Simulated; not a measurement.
# NbC: phonon widths from electron–phonon coupling

Niobocarbide (NbC, space group Fm3̄m, No. 225), with a = 4.485 Å. Computed with PBE: phonons by linear response on 6 × 6 × 6 wavevectors and couplings interpolated to a 40 × 40 × 40 mesh, at the computed lattice constants. The area of each dot shows the half width of that phonon.

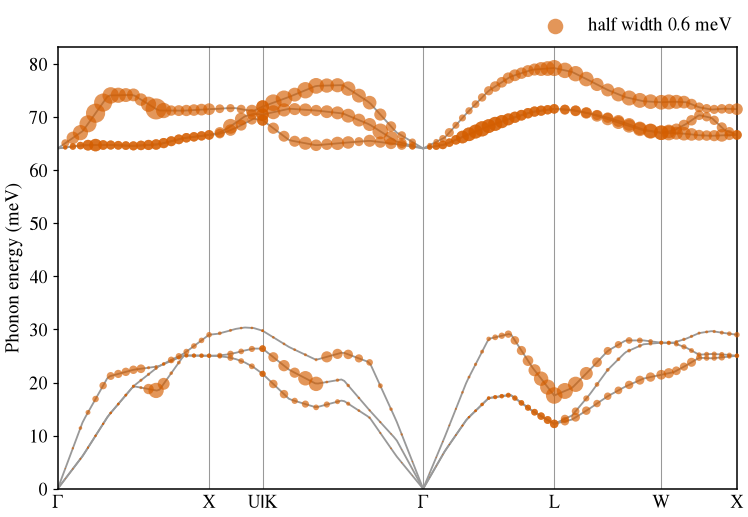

Phonons decay into electron–hole pairs, which gives them a width. The largest half width on these lines is 1.1 meV, for a phonon of 71.5 meV between X and Γ, about 35 % of the way from X. Dots stand at the 80 wavevectors for which widths are at hand; bare stretches of the lines say nothing on damping. Summed over the whole zone the coupling constant is λ = 0.87. Halving the mesh of the coupling within this run changes λ by 2 %, so it is settled no better than that.

The run (DFPT phonons and electron-phonon coupling, PBE, NbC, 2 atoms, k-mesh 24×24×24, cutoff 420 eV, q-mesh 6×6×6, dense mesh 40×40×40) took 3.5 min on 1 × NVIDIA GB200 (shared by up to 2 runs) with 16 threads of Arm Neoverse V2, shared host.
